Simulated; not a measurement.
# Formation energy of Mg_Hf in HfO₂

Mg on a Hf site (Mg_Hf) in HfO₂ (P2₁/c), in a supercell of 96 atoms. The energies are r²SCAN results of an electronic-structure code. Formation energies are given with chemical potentials of the pure elements. For Hf that is the Hf-rich limit. Other conditions shift all charge states alike, by an amount that depends on the compounds of Mg too. The solid line is the lowest formation energy, dotted lines continue each charge state, and the slope is the charge.

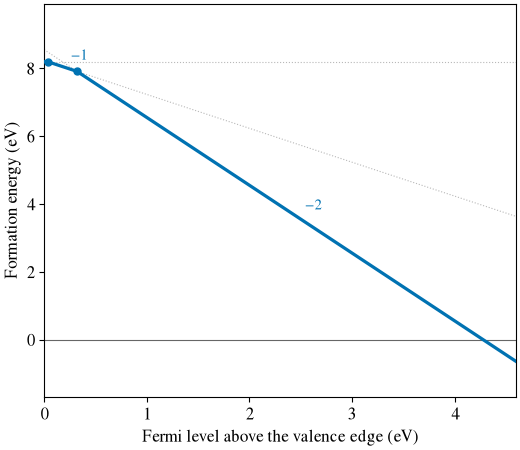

## Questions

1. Which charge state is the lowest with the Fermi level 1.8 eV above the valence edge, and what does the defect cost there?
2. Where is the level ε(−1/−2)?
3. Does it act as a donor or an acceptor when the Fermi level is in the middle of the gap?

## Answers

1. −2, at 4.95 eV.
2. 0.32 eV above the valence edge, which is 4.28 eV below the conduction edge.
3. As an acceptor: it is negatively charged.

Levels within about 0.2 eV of a band edge can't be told from shallow ones in a cell of 96 atoms. Where a line runs below zero the crystal would take up the defect until the Fermi level has moved. Charge states from +1 to −2 were run. In charge state +1 carriers would sit in a band of the host, so it is left out. Charged states carry corrections for the periodic images and the potential's zero, of up to 0.88 eV. The gap is 4.60 eV in r²SCAN, as a rule still less than the measured one. Mg is taken from the pure element. If one of its compounds is more stable under these conditions, the defect costs more, by the same amount in every charge state.

Values given without a source come from calculations.

Measured cost of this study's runs, whether or not they are used above, on shared hosts:

| run | level | formula | atoms | charge | k-mesh | cutoff | hardware | runs | wall time |
| --- | --- | --- | --- | --- | --- | --- | --- | --- | --- |
| cell relaxation | r2SCAN | HfO2 | 12 | 0 | 6×6×6 | 500 eV | 1 × NVIDIA GB200 (shared by up to 2 runs) with 32 threads of Arm Neoverse V2 | 1 | 7.5 s |
| SCF | r2SCAN | HfO2 | 12 | 0 | 6×6×6 | 500 eV | 1 × NVIDIA GB200 (shared by up to 2 runs) with 32 threads of Arm Neoverse V2 | 1 | 3 s |
| SCF | r2SCAN | HfO2 | 96 | 0 | 1×1×1 | 500 eV | 1 × NVIDIA GB200 (shared by up to 2 runs) with 32 threads of Arm Neoverse V2 | 1 | 1.9 s |
| relaxation of atoms | r2SCAN | HfO2 | 96 | 0 | 1×1×1 | 500 eV | 1 × NVIDIA GB200 (shared by up to 2 runs) with 32 threads of Arm Neoverse V2 | 2 | 3.2 to 6.3 s each |
| relaxation of atoms | r2SCAN | Hf31MgO64 | 96 | -2 to 0 | 1×1×1 | 500 eV | 1 × NVIDIA GB200 (shared by up to 2 runs) with 32 threads of Arm Neoverse V2 | 2 | 11 to 19 s each |
| relaxation of atoms | r2SCAN, spin-polarised | Hf31MgO64 | 96 | -1 to +1 | 1×1×1 | 500 eV | 1 × NVIDIA GB200 (shared by up to 2 runs) with 32 threads of Arm Neoverse V2 | 4 | 35 to 66 s each |
| relaxation of atoms | r2SCAN | HfO2 | 24 | 0 | 1×2×2 | 500 eV | 1 × NVIDIA GB200 (shared by up to 2 runs) with 32 threads of Arm Neoverse V2 | 1 | 2.3 s |
| SCF and bands | r2SCAN | HfO2 | 12 | 0 | 6×6×6 | 500 eV | 1 × NVIDIA GB200 (shared by up to 2 runs) with 32 threads of Arm Neoverse V2 | 2 | 7.4 to 13 s each |
| SCF, from a saved state | r2SCAN | Hf31MgO64 | 96 | -2 to 0 | 2×2×2 | 500 eV | 1 × NVIDIA GB200 (shared by up to 2 runs) with 32 threads of Arm Neoverse V2 | 6 | 5.6 to 10 s each |
| SCF and fields at the nuclei, from a saved state | r2SCAN, spin-polarised | Hf31MgO64 | 96 | -1 to +1 | 2×2×2 | 500 eV | 1 × NVIDIA GB200 (shared by up to 2 runs) with 32 threads of Arm Neoverse V2 | 4 | 20 to 22 s each |
| SCF | r2SCAN | HfO2 | 24 | 0 | 2×4×4 | 500 eV | 1 × NVIDIA GB200 (shared by up to 2 runs) with 32 threads of Arm Neoverse V2 | 1 | 2.8 s |
| place-levels (post-processing) | r2SCAN | Hf31MgO64 | 96 | 0 | – | – | 32 threads of Arm Neoverse V2 | 1 | 0.69 s |

Each time is that of one step. Some steps read the files of earlier runs, which need not all be listed here.
